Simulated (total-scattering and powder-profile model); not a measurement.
# How small crystallites broaden the lines of Ag₃Sb

Ag₃Sb in the hexagonal space group P6̄m2; a = 3.143 Å and c = 9.616 Å (computed by DFT). The lines were simulated for X-rays of 0.4138 Å with everything equal but the crystallites: large ones, ones of 20 nm and 5 nm, and ones with a microstrain of 0.1 %. The left panel shows the shape that the simulation gives one line, without its neighbours; the right one shows the widths of all lines.

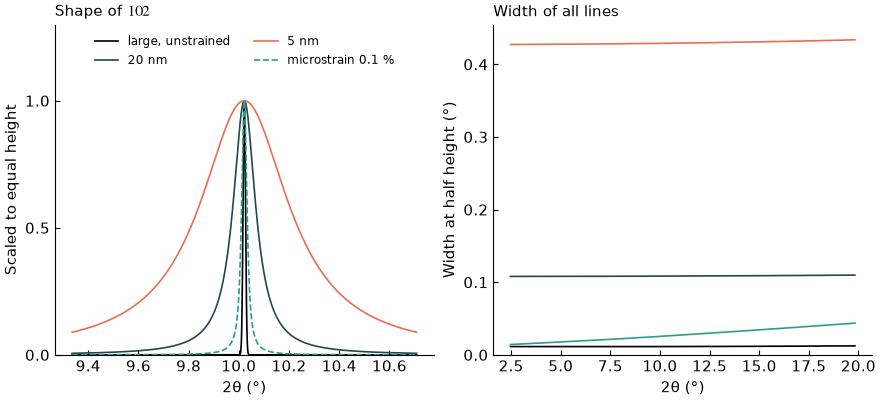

(102) at 10.0° is 0.011° wide for large, unstrained crystallites, which is the instrument's share, and 0.429° for crystallites of 5 nm. Scherrer's formula D = 0.9λ/(β cos θ), with the difference of 0.417° as β, gives 5.1 nm, close to the 5 nm put in. Microstrain, a spread of the lattice constants, broadens lines by 4ε tan θ and so acts most at high angles, while the size broadens them by 1/cos θ, nearly evenly at low angles. That difference tells the two apart. Whether Ag₃Sb takes this structure at room conditions isn't tested here.
